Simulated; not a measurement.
# C4H8F2: reading failed and doubtful runs

Aim: try 3 inputs for C4H8F2 as typed, read how each ends, and find what has to change.

Method: the settings change from run to run; program: unnamed code, Gaussian basis.

### Step 1. The molecule

The geometry comes from an earlier relaxation with PBE0-D4 in a triple-zeta def2 set; it is a stationary point, not always the lowest conformer.

14 atoms, charge 0, spin multiplicity 1.

Atoms are counted from 1 here; the program's logs count them from 0.

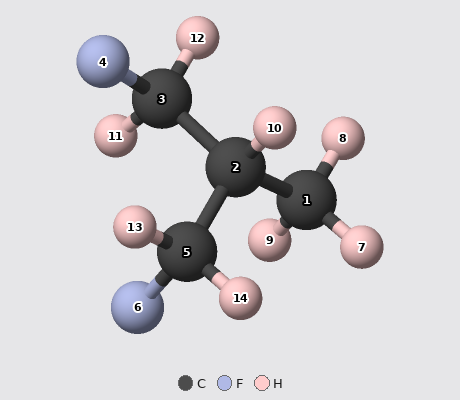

The structure; carbon dark grey, fluorine light blue, hydrogen pink; atoms are numbered from 1 in the order of the file.

### Step 2. Input 1

Contents of in.yaml:

```yaml
crystal:
  periodic: [false, false, false]
  atoms:
    - {symbol: C, position_ang: [-1.056780, -1.943394, -1.656404]}
    - {symbol: C, position_ang: [-0.493491, -0.158930, 0.489203]}
    - {symbol: C, position_ang: [2.269870, -0.486771, 1.411192]}
    - {symbol: F, position_ang: [2.765455, 0.707208, 3.574803]}
    - {symbol: C, position_ang: [-1.003767, 2.518981, -0.048893]}
    - {symbol: F, position_ang: [0.392922, 3.280655, -2.163202]}
    - {symbol: H, position_ang: [-2.964141, -1.892923, -2.173671]}
    - {symbol: H, position_ang: [-0.567338, -3.878860, -1.312201]}
    - {symbol: H, position_ang: [0.120766, -1.430220, -3.255268]}
    - {symbol: H, position_ang: [-1.681026, -0.729679, 2.151321]}
    - {symbol: H, position_ang: [3.530474, 0.185810, -0.035171]}
    - {symbol: H, position_ang: [2.665947, -2.414084, 1.830565]}
    - {symbol: H, position_ang: [-0.582713, 3.743164, 1.522519]}
    - {symbol: H, position_ang: [-3.038601, 2.728424, -0.499358]}
basis:
  gaussian: {orbitals: cc-pVTZ-DK, fitting: {mean_field: cc-pVTZ-jkfit}, final_grid: {core_spheres: 8, valence_spheres: 7, degree: 23}}
hamiltonian: {xc: {name: r2SCAN0}, dispersion: d3bj}
output: {forces: true}
```

Launch:

```bash
dft run in.yaml --threads 4 --pin off --events-out ev --progress --plain --max-ram 11315MiB
```

Output, shortened:

```text
Warning: the engine holds no damping parameters fitted to this dispersion correction and functional, so the run takes those fitted to r2scan0 beside the three-body term, which d3bj leaves out (hamiltonian.dispersion, under Limitations)
Functional definition: r2SCAN0
  name "r2SCAN0"
  cite "Bursch, Neugebauer, Ehlert & Grimme, J. Chem. Phys. 156, 134105 (2022) doi:10.1063/5.0086040"
  cite "Furness, Kaplan, Ning, Perdew & Sun, J. Phys. Chem. Lett. 11, 8208 (2020) doi:10.1021/acs.jpclett.0c02405"
  cite "Furness, Kaplan, Ning, Perdew & Sun, J. Phys. Chem. Lett. 11, 9248 (2020) doi:10.1021/acs.jpclett.0c03077"
  parent r2scan
[...]
714 factors; integrals over basis functions are off by at most 8.5e-1 eV
[...]
mean field -9662.08576781 eV, -355.0751027701 hartree, gradient 2.8e-5 eV, S^2 0.000000; 2 other end points of the search recorded, 0 dependent functions left out
[...]
reference -9662.08577946 eV, -355.0751031983 hartree; 25, 25 occupied and 267, 267 virtual orbitals, 714 factors
Total energy: -9662.17898627 eV, -355.0785284852 hartree
Relativity: scalar
Atom 0 at    -1.056780    -1.943394    -1.656404 Å, force    -0.259617    -1.556893    -2.130851 eV/Å
Atom 1 at    -0.493491    -0.158930     0.489203 Å, force    -1.029956    -0.531202     1.411297 eV/Å
Atom 2 at     2.269870    -0.486771     1.411192 Å, force     1.831810    -0.874109    -0.142681 eV/Å
Atom 3 at     2.765455     0.707208     3.574803 Å, force    -0.520078    -1.209508    -2.222109 eV/Å
Atom 4 at    -1.003767     2.518981    -0.048893 Å, force    -1.101053     1.194786     0.771961 eV/Å
Atom 5 at     0.392922     3.280655    -2.163202 Å, force    -1.164663    -0.650072     1.754589 eV/Å
Atom 6 at    -2.964141    -1.892923    -2.173671 Å, force     3.389282     0.003817     1.012831 eV/Å
Atom 7 at    -0.567338    -3.878860    -1.312201 Å, force    -0.835919     3.284725    -0.386123 eV/Å
Atom 8 at     0.120766    -1.430220    -3.255268 Å, force    -1.945030    -0.684687     2.672553 eV/Å
Atom 9 at    -1.681026    -0.729679     2.151321 Å, force     1.733632     0.949457    -2.478067 eV/Å
Atom 10 at     3.530474     0.185810    -0.035171 Å, force    -1.970858    -1.021978     2.457712 eV/Å
Atom 11 at     2.665947    -2.414084     1.830565 Å, force    -0.614549     3.252807    -0.627847 eV/Å
Atom 12 at    -0.582713     3.743164     1.522519 Å, force    -0.584496    -1.922235    -2.660177 eV/Å
Atom 13 at    -3.038601     2.728424    -0.499358 Å, force     3.071495    -0.234907     0.566912 eV/Å
Dipole moment:    -1.141178    -1.376262    -0.433270 e Å
```

Wall time 7.5 s (4 threads of Arm Neoverse V1, shared host); peak memory 0.53 GiB.

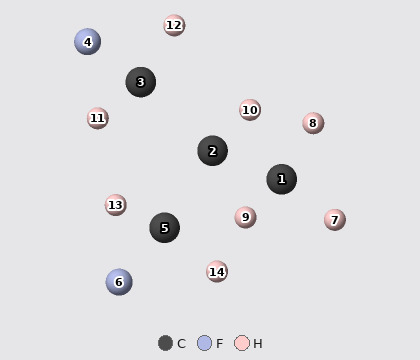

The geometry of this input.

Diagnosis: It ended without an error, which proves nothing about the input. The coordinates are in bohr but typed as ångström. The shortest distance is 1.98 Å (C1–H7), against 1.09 Å in the relaxed molecule. Its energy is no property of the relaxed molecule. Fix: take the coordinates from the file in ångström.

### Step 3. Input 2

Contents of in.yaml:

```yaml
crystal:
  periodic: [false, false, false]
  atoms:
    - {symbol: C, position_ang: [-0.541963, -0.895029, -1.006566]}
    - {symbol: C, position_ang: [-0.046509, -0.067757, 0.387625]}
    - {symbol: C, position_ang: [1.062211, -0.220573, 0.794382]}
    - {symbol: F, position_ang: [1.294445, 0.526113, 1.777819]}
    - {symbol: C, position_ang: [-0.558799, 1.356136, 0.154383]}
    - {symbol: F, position_ang: [-0.040583, 1.772524, -0.959394]}
    - {symbol: H, position_ang: [-1.680505, -0.959788, -1.211214]}
    - {symbol: H, position_ang: [-0.356322, -2.011501, -0.699735]}
    - {symbol: H, position_ang: [0.112127, -0.594729, -1.719308]}
    - {symbol: H, position_ang: [-0.928051, -0.116488, 1.061379]}
    - {symbol: H, position_ang: [1.736926, -0.073784, 0.032190]}
    - {symbol: H, position_ang: [1.459797, -1.416311, 0.937444]}
    - {symbol: H, position_ang: [-0.345456, 1.852046, 0.786918]}
    - {symbol: H, position_ang: [-1.454316, 1.544732, -0.239954]}
basis:
  gaussian: {orbitals: ANO-RCC-VTZP, point_charges: [{charge: -1.00, position_ang: [5.904, -0.769, 0.052]}]}
hamiltonian: {xc: {name: PBE}, dispersion: d3bjatm}
scf: {lower_state_search: light}
relax: {f_tol: 0.001, max_steps: 3}
```

Launched as before.

Output:

```text
Functional definition: PBE
  name "PBE"
  cite "Perdew, Burke & Ernzerhof, Phys. Rev. Lett. 77, 3865 (1996) doi:10.1103/PhysRevLett.77.3865"
  parent pbe
  parameter kappa = 0.804
  parameter beta = 0.06672455060314922
  exchange = pbe_x(kappa = kappa, mu = beta*pi^2/3)
  correlation = pbe_c(beta = beta)
1750 factors; their error is unknown
mean field evaluation 1: about -9687.0561 eV, gradient 8.8e1 eV
mean field evaluation 2: about -9637.5495 eV, gradient 1.6e2 eV
mean field evaluation 4: about -9703.6913 eV, gradient 1.5e1 eV
mean field evaluation 8: about -9704.1549 eV, gradient 3.5e-1 eV
mean field evaluation 16: about -9704.1068 eV, gradient 5.5e-3 eV
mean field -9704.10684506 eV, -356.6193488761 hartree, gradient 4.1e-5 eV, S^2 0.000000; 0 other end points of the search recorded, 0 dependent functions left out
the calculation of the forces begins
reference -9704.10692830 eV, -356.6193519350 hartree; 25, 25 occupied and 267, 267 virtual orbitals, 1750 factors
relax step   1: F+E_penalty+E_count = -9704.38400454 eV  Δ(F+E_penalty+E_count) = +0.000e0 eV  max|allowed force component| = 2.353e1 eV/Å  Δτ_max = 0.0000 Å  (33 SCF iters, accepted)
these checks for a lower state are left out or cut short: starts, cluster_reference, orbital_swaps, neighbouring_geometries, increment
1750 factors; their error is unknown
mean field -9711.03414356 eV, -356.8739224006 hartree, gradient 2.5e-5 eV, S^2 0.000000; 0 other end points of the search recorded, 0 dependent functions left out
the calculation of the forces begins
reference -9711.03422332 eV, -356.8739253317 hartree; 25, 25 occupied and 267, 267 virtual orbitals, 1750 factors
relax step   2: F+E_penalty+E_count = -9711.30508066 eV  Δ(F+E_penalty+E_count) = -6.921e0 eV  max|allowed force component| = 6.713e0 eV/Å  Δτ_max = 0.1927 Å  (37 SCF iters, accepted)
these checks for a lower state are left out or cut short: starts, cluster_reference, orbital_swaps, neighbouring_geometries, increment
1750 factors; their error is unknown
mean field evaluation 32: about -9712.1018 eV, gradient 3.5e-3 eV
mean field -9712.05388909 eV, -356.9113973575 hartree, gradient 2.7e-5 eV, S^2 0.000000; 0 other end points of the search recorded, 0 dependent functions left out
the calculation of the forces begins
reference -9712.05396669 eV, -356.9114002093 hartree; 25, 25 occupied and 267, 267 virtual orbitals, 1750 factors
relax step   3: F+E_penalty+E_count = -9712.32483465 eV  Δ(F+E_penalty+E_count) = -1.020e0 eV  max|allowed force component| = 1.886e0 eV/Å  Δτ_max = 0.1995 Å  (36 SCF iters, accepted)
Error: geometry relaxation did not converge after 3 steps: max|allowed force component| = 1.89e0 eV/Å (threshold 1.0e-3). Raise `relax.max_steps` over both its present limit and 3, loosen `relax.f_tol`, or start from a geometry closer to equilibrium. Where this run's directory can be resumed (`checkpoint.write`), a resume goes on for up to `relax.max_steps` more
```

It took 27 s on 4 threads of Arm Neoverse V1, shared host; peak memory 0.65 GiB.

What is wrong: The run did not converge. The relaxation is allowed too few steps for its threshold. The start was also shaken off the relaxed geometry, so there is far to go. Its coordinates are also moved off the relaxed structure (shortest distance 0.83 Å, against 1.09 Å), and have to be restored too. To mend it, raise relax.max_steps, and remove the point charge.

### Step 4. Input 3

Contents of in.yaml:

```yaml
crystal:
  periodic: [false, false, false]
  atoms:
    - {symbol: C, position_ang: [-0.379049, -0.731407, -0.615729]}
    - {symbol: C, position_ang: [-0.177122, -0.087644, 0.208544]}
    - {symbol: C, position_ang: [0.827797, -0.199889, 0.525154]}
    - {symbol: F, position_ang: [0.847315, 0.317444, 1.139388]}
    - {symbol: C, position_ang: [-0.341074, 0.792044, -0.013244]}
    - {symbol: F, position_ang: [0.109054, 1.223646, -0.664619]}
    - {symbol: H, position_ang: [-0.952002, -0.676192, -0.830218]}
    - {symbol: H, position_ang: [-0.207473, -1.253077, -0.436391]}
    - {symbol: H, position_ang: [0.054385, -0.548193, -1.044052]}
    - {symbol: H, position_ang: [-0.538426, -0.240829, 0.799527]}
    - {symbol: H, position_ang: [1.313478, 0.040448, -0.012913]}
    - {symbol: H, position_ang: [0.981800, -0.799472, 0.587436]}
    - {symbol: H, position_ang: [-0.197446, 1.182508, 0.575651]}
    - {symbol: H, position_ang: [-0.974567, 0.862713, -0.199191]}
basis:
  gaussian: {orbitals: def2-TZVP}
hamiltonian: {xc: {name: B3LYP5}}
output: {forces: true}
```

The command is unchanged.

Output, shortened:

```text
Functional definition: B3LYP5
  name "B3LYP5"
  cite "Stephens, Devlin, Chabalowski & Frisch, J. Phys. Chem. 98, 11623 (1994) doi:10.1021/j100096a001"
  cite "Becke, Phys. Rev. A 38, 3098 (1988) doi:10.1103/PhysRevA.38.3098"
  cite "Lee, Yang & Parr, Phys. Rev. B 37, 785 (1988) doi:10.1103/PhysRevB.37.785"
  cite "Vosko, Wilk & Nusair, Can. J. Phys. 58, 1200 (1980) doi:10.1139/p80-159"
[...]
1384 factors; their error is unknown
[...]
mean field -9558.86156989 eV, -351.2816834644 hartree, gradient 1.9e-5 eV, S^2 0.000000; 0 other end points of the search recorded, 0 dependent functions left out
[...]
reference -9558.86177797 eV, -351.2816911112 hartree; 25, 25 occupied and 209, 209 virtual orbitals, 1384 factors
Total energy: -9558.86177797 eV, -351.2816911112 hartree
Atom 0 at    -0.379049    -0.731407    -0.615729 Å, force    -9.712866    30.281340     5.874970 eV/Å
[...]
Atom 4 at    -0.341074     0.792044    -0.013244 Å, force   -24.421011    29.075311    28.052732 eV/Å
Atom 5 at     0.109054     1.223646    -0.664619 Å, force    53.999223    49.842460   -77.692184 eV/Å
Atom 6 at    -0.952002    -0.676192    -0.830218 Å, force   -71.745177     5.219330   -27.677106 eV/Å
Atom 7 at    -0.207473    -1.253077    -0.436391 Å, force    26.447722   -89.130847    27.738860 eV/Å
Atom 8 at     0.054385    -0.548193    -1.044052 Å, force    43.742738    17.519250   -47.153349 eV/Å
Atom 9 at    -0.538426    -0.240829     0.799527 Å, force   -22.879726   -10.505441    34.300267 eV/Å
Atom 10 at     1.313478     0.040448    -0.012913 Å, force    20.828035     6.662190   -25.721438 eV/Å
Atom 11 at     0.981800    -0.799472     0.587436 Å, force    19.125508   -73.970856     7.719197 eV/Å
Atom 12 at    -0.197446     1.182508     0.575651 Å, force     2.490010    22.996258    34.448329 eV/Å
Atom 13 at    -0.974567     0.862713    -0.199191 Å, force   -58.018139     5.881896   -11.627697 eV/Å
Dipole moment:    -0.006728    -0.081468     0.178278 e Å
```

Wall time 4.8 s (4 threads of Arm Neoverse V1, shared host); peak memory 0.69 GiB.

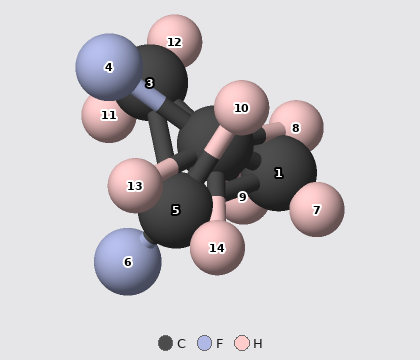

The geometry of this input.

What is wrong: It ended without an error, which proves nothing about the input. The geometry is squeezed well below its size. The shortest distance is 0.58 Å (C1–H8), against 1.09 Å in the relaxed molecule. Its energy is no property of the relaxed molecule. Cure: use the relaxed coordinates.

### Step 5. Summary

```
input               level          ended                                                      cause   time
    1  r2SCAN0/cc-pVTZ-DK      converged          the coordinates are in bohr but typed as ångström  7.5 s
    2    PBE/ANO-RCC-VTZP  not converged  the relaxation is allowed too few steps for its threshold   27 s
    3    B3LYP5/def2-TZVP      converged               the geometry is squeezed well below its size  4.8 s
```

2 converged, 1 not converged. The dangerous case is the input that converges on a wrong geometry, charge, spin, basis or grid: often only a look at the input shows it.
